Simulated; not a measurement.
## CsO₂: geometry relaxation (part 1 of 2)

System: CsO₂ (I4/mmm, 3 atoms in the cell).
Method: DFT PBE, scalar-relativistic, plane waves, PAW, no spin polarisation.

The structure derives from an entry of the Crystallography Open Database.

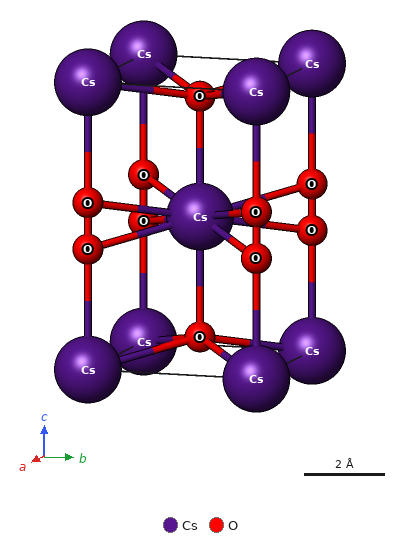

Figure 1. The starting structure (ball-and-stick view of the cell 2 times as large as that of the calculation, set on its symmetry axes, seen slightly off an axis). Near neighbours in the crystal (not all of them lie inside the picture): Cs has 10 O at 3.08 to 3.22 Å; O has 5 Cs at 3.08 to 3.22 Å and 1 O at 1.19 Å.

### Input file
```yaml
crystal:
  lattice:
    - [-2.2385, 2.2385, 3.675]
    - [2.2385, -2.2385, 3.675]
    - [2.2385, 2.2385, -3.675]
  atoms:
    - { symbol: Cs, position: [0.0, 0.0, 0.0] }
    - { symbol: O, position: [0.4189, 0.4189, 0.0] }
    - { symbol: O, position: [0.5811, 0.5811, 0.0] }
basis:
  ecutwfc: 420
kpoints:
  mp_grid: { grid: [6, 6, 6] }
hamiltonian:
  xc: pbe
scf:
  occupations: { method: gaussian, width: 0.1 }
output:
  forces: true
  stress: true
  eigenvalues: true
relax:
  adjacent_minimum: "off"
  f_tol: 0.05
  max_steps: 80
  cell: { stress_tol: 0.5 }
```

Command:
```bash
dft run input.yaml --threads 1 --pin off --max-ram 3072MiB --backend cpu --events-out ev --progress --plain --runs-dir out
```

### Output
```
Engine: dft, x86_64-unknown-linux-gnu
Pseudopotentials: kind: paw
Pseudopotential: Cs, paw, valence charge 9, recommended cutoff 420 eV (normal), Cs.paw
Pseudopotential: O, paw, valence charge 6, recommended cutoff 420 eV (normal), O.paw
Functional definition: PBE
  parameter kappa = 0.804
  parameter beta = 0.06672455060314922
  exchange = pbe_x(kappa = kappa, mu = beta*pi^2/3)
  correlation = pbe_c(beta = beta)
Crystal: 3 atoms, lattice volume = 73.660 Å³
Basis set: ecut = 420 eV, 1461 PW (Γ), exchange–correlation on 72×72×72 points (8 copies of the dense FFT grid, shifted against one another)
Bands: 15, of which v1, the nominal top of the filled ones, is band 11 counted from 1 (10 counted from 0)
Symmetry: 16 space group operations
Space group: I4/mmm (ITA 139), of the structure as read, at distance tolerance 4.2e-5 Å
k-points: 30 of 216
Non-local potential: Cs, projectors of the file, l = 0: 3, l = 1: 2, l = 2: 2, l = 3: 2
Non-local potential: O, projectors of the file, l = 0: 2, l = 1: 2, l = 2: 1
PAW form: soft (Blöchl's): semilocal exchange-correlation on the pseudo side does not see the compensation charge
PAW one-centre angular grid: Cs, 194 points (default); XC on 64 Gauss nodes
PAW one-centre angular grid: O, 110 points (default); XC on 64 Gauss nodes
Initial density: superposition of atomic densities (neutral atoms: chi_scale 0, normalization atom), corrected by the library's trained network
Initial wavefunctions: pseudopotential atomic-orbital guess
Functional: x = pbe(κ = 0.804, μ = 0.2195149727645171), c = pbe(β = 0.06672455060314922)
SCF iter   1: F=—  HF=-6802.526750 eV  |F-HF|=—  |Δ(HF+E_count)|=         —  Δρ=4.71e-3  dr2=2.67e-2  ethr=1.77e-3  ⟨swp⟩=6.1  Hψ=2754  notcnv=0
preconditioner: auto → LDOS  [metal: Δε(μ)=0.006 eV  Ē_g=11.950 eV  σ=0.100 eV  W_gap=0.03  n_scr=14 (ndim 8)  ℏωp=17.8 eV  f_vac=0.107  D(μ)=8.89/eV (n_scr^D=128)  β→1.0]
SCF iter   2: F=—  HF=-6802.520887 eV  |F-HF|=—  |Δ(HF+E_count)|=   5.86e-3  Δρ=2.58e-3  dr2=6.88e-3  ethr=1.27e-4  ⟨swp⟩=2.8  Hψ=1020  notcnv=0
SCF iter   3: F=—  HF=-6802.520480 eV  |F-HF|=—  |Δ(HF+E_count)|=   4.06e-4  Δρ=9.78e-4  dr2=9.23e-4  ethr=3.27e-5  ⟨swp⟩=2.8  Hψ=747  notcnv=0
SCF iter   4: F=—  HF=-6802.520361 eV  |F-HF|=—  |Δ(HF+E_count)|=   1.19e-4  Δρ=1.64e-4  dr2=1.92e-5  ethr=4.40e-6  ⟨swp⟩=2.5  Hψ=725  notcnv=0
SCF iter   5: F=—  HF=-6802.520361 eV  |F-HF|=—  |Δ(HF+E_count)|=   5.44e-8  Δρ=3.58e-5  dr2=7.74e-7  ethr=9.14e-8  ⟨swp⟩=2.0  Hψ=732  notcnv=0
SCF iter   6: F=-6802.520361 eV  HF=-6802.520361 eV  |F-HF|=9.13e-9  |Δ(HF+E_count)|=   1.55e-7  Δρ=7.22e-6  dr2=2.19e-8  ethr=4.76e-10  ⟨swp⟩=7.1  Hψ=2450  notcnv=0
SCF 1 converged in 6 iterations: F = -6802.520361 eV  dr2 = 2.19e-8
  greatest PAW one-centre occupation: 0.924 electrons in one spin orbital (limit 2), on the Cs atom at site 0 (counted from 0), in its partial waves of l = 0
relax step   1: F+E_penalty+E_count = -6802.52036150 eV  Δ(F+E_penalty+E_count) = +0.000e0 eV  max|allowed force component| = 9.220e0 eV/Å  Δτ_max = 0.0000 Å  P = +7.389 GPa  Ω = 73.660 Å³  (6 SCF iters, dr2 threshold 1.00e-7 eV, accepted)
Crystal: 3 atoms, lattice volume = 71.627 Å³
Basis set: ecut = 420 eV, 1373 PW (Γ), exchange–correlation on 72×72×72 points (8 copies of the dense FFT grid, shifted against one another)
Initial density: handed on by an earlier stage of this run
Initial wavefunctions: those handed on with the density
iter 1 solved again at ethr=3.90e-4 eV; its pass at ethr=3.10e-3 eV (dr2=8.20e-2 eV) is discarded
SCF iter   1: F=—  HF=-6803.042138 eV  |F-HF|=—  |Δ(HF+E_count)|=         —  Δρ=1.72e-2  dr2=8.18e-2  ethr=3.90e-4  ⟨swp⟩=1.0  Hψ=3740  notcnv=0
preconditioner: auto → LDOS  [metal: Δε(μ)=0.004 eV  Ē_g=11.877 eV  σ=0.100 eV  W_gap=0.02  n_scr=14 (ndim 8)  ℏωp=18.1 eV  f_vac=0.082  D(μ)=8.79/eV (n_scr^D=128)  β→1.0]
SCF iter   2: F=—  HF=-6803.023258 eV  |F-HF|=—  |Δ(HF+E_count)|=   1.89e-2  Δρ=3.16e-3  dr2=3.31e-3  ethr=3.90e-4  ⟨swp⟩=2.2  Hψ=898  notcnv=0
SCF iter   3: F=—  HF=-6803.024680 eV  |F-HF|=—  |Δ(HF+E_count)|=   1.42e-3  Δρ=1.31e-3  dr2=1.37e-3  ethr=1.58e-5  ⟨swp⟩=2.9  Hψ=841  notcnv=0
SCF iter   4: F=—  HF=-6803.024537 eV  |F-HF|=—  |Δ(HF+E_count)|=   1.44e-4  Δρ=6.35e-4  dr2=2.62e-4  ethr=6.52e-6  ⟨swp⟩=2.3  Hψ=645  notcnv=0
SCF iter   5: F=—  HF=-6803.024504 eV  |F-HF|=—  |Δ(HF+E_count)|=   3.24e-5  Δρ=1.30e-4  dr2=1.18e-5  ethr=1.25e-6  ⟨swp⟩=2.4  Hψ=679  notcnv=0
SCF iter   6: F=—  HF=-6803.024502 eV  |F-HF|=—  |Δ(HF+E_count)|=   1.88e-6  Δρ=2.27e-5  dr2=3.57e-7  ethr=5.63e-8  ⟨swp⟩=2.1  Hψ=750  notcnv=0
SCF iter   7: F=-6803.024503 eV  HF=-6803.024502 eV  |F-HF|=2.85e-9  |Δ(HF+E_count)|=   1.56e-7  Δρ=4.13e-6  dr2=1.07e-8  ethr=1.43e-9  ⟨swp⟩=6.6  Hψ=2292  notcnv=0
SCF 2 converged in 7 iterations: F = -6803.024503 eV  dr2 = 1.07e-8
relax step   2: F+E_penalty+E_count = -6803.02450250 eV  Δ(F+E_penalty+E_count) = -5.041e-1 eV  max|allowed force component| = 2.977e0 eV/Å  Δτ_max = 0.0535 Å  P = +3.146 GPa  Ω = 71.627 Å³  energy of the carried Pulay correction = +4.594e-3 eV  (7 SCF iters, dr2 threshold 3.00e-7 eV, accepted)
Crystal: 3 atoms, lattice volume = 73.576 Å³
Basis set: ecut = 420 eV, 1437 PW (Γ), exchange–correlation on 72×72×72 points (8 copies of the dense FFT grid, shifted against one another)
iter 1 solved again at ethr=6.27e-5 eV; its pass at ethr=3.10e-3 eV (dr2=1.32e-2 eV) is discarded
SCF iter   1: F=—  HF=-6803.109844 eV  |F-HF|=—  |Δ(HF+E_count)|=         —  Δρ=5.16e-3  dr2=1.43e-2  ethr=6.27e-5  ⟨swp⟩=2.0  Hψ=3409  notcnv=0
preconditioner: auto → LDOS  [metal: Δε(μ)=0.006 eV  Ē_g=11.788 eV  σ=0.100 eV  W_gap=0.04  n_scr=14 (ndim 8)  ℏωp=17.8 eV  f_vac=0.098  D(μ)=9.86/eV (n_scr^D=144)  β→1.0]
SCF iter   2: F=—  HF=-6803.104903 eV  |F-HF|=—  |Δ(HF+E_count)|=   4.94e-3  Δρ=2.69e-3  dr2=2.36e-3  ethr=6.27e-5  ⟨swp⟩=2.0  Hψ=795  notcnv=0
SCF iter   3: F=—  HF=-6803.104433 eV  |F-HF|=—  |Δ(HF+E_count)|=   4.69e-4  Δρ=3.24e-4  dr2=1.09e-4  ethr=1.12e-5  ⟨swp⟩=2.0  Hψ=710  notcnv=0
SCF iter   4: F=—  HF=-6803.104453 eV  |F-HF|=—  |Δ(HF+E_count)|=   1.97e-5  Δρ=9.06e-5  dr2=8.47e-6  ethr=5.21e-7  ⟨swp⟩=2.1  Hψ=705  notcnv=0
SCF iter   5: F=—  HF=-6803.104457 eV  |F-HF|=—  |Δ(HF+E_count)|=   4.41e-6  Δρ=4.19e-5  dr2=1.59e-6  ethr=4.04e-8  ⟨swp⟩=2.7  Hψ=788  notcnv=0
SCF iter   6: F=-6803.104457 eV  HF=-6803.104457 eV  |F-HF|=1.36e-7  |Δ(HF+E_count)|=   1.64e-7  Δρ=1.62e-5  dr2=2.31e-7  ethr=1.43e-9  ⟨swp⟩=6.0  Hψ=2153  notcnv=0
SCF 3 converged in 6 iterations: F = -6803.104457 eV  dr2 = 2.31e-7
relax step   3: F+E_penalty+E_count = -6803.10445720 eV  Δ(F+E_penalty+E_count) = -7.995e-2 eV  max|allowed force component| = 8.270e-1 eV/Å  Δτ_max = 0.0090 Å  P = +0.668 GPa  Ω = 73.576 Å³  energy of the carried Pulay correction = +1.877e-4 eV  (6 SCF iters, dr2 threshold 3.00e-7 eV, accepted)
Crystal: 3 atoms, lattice volume = 73.470 Å³
iter 1 solved again at ethr=9.23e-6 eV; its pass at ethr=3.10e-3 eV (dr2=1.94e-3 eV) is discarded
SCF iter   1: F=—  HF=-6803.113083 eV  |F-HF|=—  |Δ(HF+E_count)|=         —  Δρ=2.59e-3  dr2=2.03e-3  ethr=9.23e-6  ⟨swp⟩=2.5  Hψ=2875  notcnv=0
preconditioner: auto → LDOS  [metal: Δε(μ)=0.007 eV  Ē_g=11.729 eV  σ=0.100 eV  W_gap=0.04  n_scr=14 (ndim 8)  ℏωp=17.9 eV  f_vac=0.098  D(μ)=9.87/eV (n_scr^D=144)  β→1.0]
SCF iter   2: F=—  HF=-6803.112533 eV  |F-HF|=—  |Δ(HF+E_count)|=   5.50e-4  Δρ=6.32e-4  dr2=1.48e-4  ethr=9.23e-6  ⟨swp⟩=2.0  Hψ=775  notcnv=0
SCF iter   3: F=—  HF=-6803.112542 eV  |F-HF|=—  |Δ(HF+E_count)|=   9.75e-6  Δρ=2.28e-4  dr2=3.67e-5  ethr=7.07e-7  ⟨swp⟩=2.0  Hψ=708  notcnv=0
SCF iter   4: F=—  HF=-6803.112539 eV  |F-HF|=—  |Δ(HF+E_count)|=   2.91e-6  Δρ=1.44e-4  dr2=1.27e-5  ethr=1.75e-7  ⟨swp⟩=2.7  Hψ=639  notcnv=0
SCF iter   5: F=—  HF=-6803.112537 eV  |F-HF|=—  |Δ(HF+E_count)|=   2.43e-6  Δρ=3.25e-5  dr2=8.54e-7  ethr=6.05e-8  ⟨swp⟩=2.1  Hψ=590  notcnv=0
SCF iter   6: F=-6803.112537 eV  HF=-6803.112537 eV  |F-HF|=4.90e-9  |Δ(HF+E_count)|=   9.86e-9  Δρ=5.02e-6  dr2=2.87e-8  ethr=1.43e-9  ⟨swp⟩=5.9  Hψ=2165  notcnv=0
SCF 4 converged in 6 iterations: F = -6803.112537 eV  dr2 = 2.87e-8
  greatest PAW one-centre occupation: 0.925 electrons in one spin orbital (limit 2), on the Cs atom at site 0 (counted from 0), in its partial waves of l = 0
relax step   4: F+E_penalty+E_count = -6803.11253698 eV  Δ(F+E_penalty+E_count) = -8.080e-3 eV  max|allowed force component| = 1.339e-1 eV/Å  Δτ_max = 0.0073 Å  P = +0.087 GPa  Ω = 73.470 Å³  energy of the carried Pulay correction = +4.232e-4 eV  (6 SCF iters, dr2 threshold 3.00e-7 eV, accepted)
Crystal: 3 atoms, lattice volume = 73.385 Å³
iter 1 solved again at ethr=3.94e-7 eV; its pass at ethr=3.10e-3 eV (dr2=8.28e-5 eV) is discarded
SCF iter   1: F=—  HF=-6803.112984 eV  |F-HF|=—  |Δ(HF+E_count)|=         —  Δρ=5.85e-4  dr2=8.85e-5  ethr=3.94e-7  ⟨swp⟩=2.0  Hψ=2789  notcnv=0
preconditioner: auto → LDOS  [metal: Δε(μ)=0.007 eV  Ē_g=11.729 eV  σ=0.100 eV  W_gap=0.04  n_scr=14 (ndim 8)  ℏωp=17.9 eV  f_vac=0.098  D(μ)=9.90/eV (n_scr^D=152)  β→1.0]
SCF iter   2: F=—  HF=-6803.112969 eV  |F-HF|=—  |Δ(HF+E_count)|=   1.53e-5  Δρ=9.70e-5  dr2=5.68e-6  ethr=3.94e-7  ⟨swp⟩=2.4  Hψ=733  notcnv=0
SCF iter   3: F=—  HF=-6803.112970 eV  |F-HF|=—  |Δ(HF+E_count)|=   7.97e-7  Δρ=5.39e-5  dr2=2.35e-6  ethr=2.71e-8  ⟨swp⟩=2.0  Hψ=697  notcnv=0
SCF iter   4: F=-6803.112969 eV  HF=-6803.112969 eV  |F-HF|=7.04e-8  |Δ(HF+E_count)|=   3.68e-7  Δρ=1.32e-5  dr2=1.48e-7  ethr=1.43e-9  ⟨swp⟩=3.6  Hψ=1939  notcnv=0
SCF 5 converged in 4 iterations: F = -6803.112969 eV  dr2 = 1.48e-7
relax step   5: F+E_penalty+E_count = -6803.11296932 eV  Δ(F+E_penalty+E_count) = -4.323e-4 eV  max|allowed force component| = 2.180e-2 eV/Å  Δτ_max = 0.0018 Å  P = +0.010 GPa  Ω = 73.385 Å³  energy of the carried Pulay correction = +6.139e-4 eV  (4 SCF iters, dr2 threshold 3.00e-7 eV, accepted)
Initial wavefunctions: pseudopotential atomic-orbital guess (no wavefunctions were taken with the density)
iter 1 solved again at ethr=3.71e-7 eV; its pass at ethr=3.10e-3 eV (dr2=7.78e-5 eV) is discarded
SCF iter   1: F=—  HF=-6803.112068 eV  |F-HF|=—  |Δ(HF+E_count)|=         —  Δρ=5.24e-5  dr2=3.72e-7  ethr=3.71e-7  ⟨swp⟩=3.0  Hψ=3862  notcnv=0
preconditioner: auto → LDOS  [metal: Δε(μ)=0.007 eV  Ē_g=11.731 eV  σ=0.100 eV  W_gap=0.04  n_scr=14 (ndim 8)  ℏωp=17.9 eV  f_vac=0.097  D(μ)=9.91/eV (n_scr^D=152)  β→1.0]
SCF iter   2: F=—  HF=-6803.112103 eV  |F-HF|=—  |Δ(HF+E_count)|=   3.45e-5  Δρ=7.87e-6  dr2=2.68e-8  ethr=1.77e-9  ⟨swp⟩=2.0  Hψ=777  notcnv=0
SCF iter   3: F=—  HF=-6803.112103 eV  |F-HF|=—  |Δ(HF+E_count)|=   8.14e-9  Δρ=3.40e-6  dr2=1.06e-8  ethr=1.43e-11  ⟨swp⟩=6.3  Hψ=2073  notcnv=0
SCF iter   4: F=-6803.112103 eV  HF=-6803.112103 eV  |F-HF|=8.20e-9  |Δ(HF+E_count)|=   1.06e-8  Δρ=2.06e-6  dr2=2.89e-9  ethr=1.43e-11  ⟨swp⟩=2.4  Hψ=1579  notcnv=0
SCF 6 converged in 4 iterations: F = -6803.112103 eV  dr2 = 2.89e-9
relax step   6: F+E_penalty+E_count = -6803.11210259 eV  Δ(F+E_penalty+E_count) = +8.667e-4 eV  max|allowed force component| = 2.156e-2 eV/Å  Δτ_max = 0.0000 Å  P = -0.027 GPa  Ω = 73.385 Å³  stress off target by 1.42e-1 GPa  SCF on the basis re-selected at this cell (its energy is not comparable with the rows above)  (4 SCF iters)
```

Cost: the PBE cell relaxation behind this (3 atoms in its input) took 18 s of wall time on one thread of Intel Xeon Platinum 8259CL (Skylake/Cascade Lake), with a peak memory of 0.41 GiB. The host was shared with other jobs. The program was a development build.
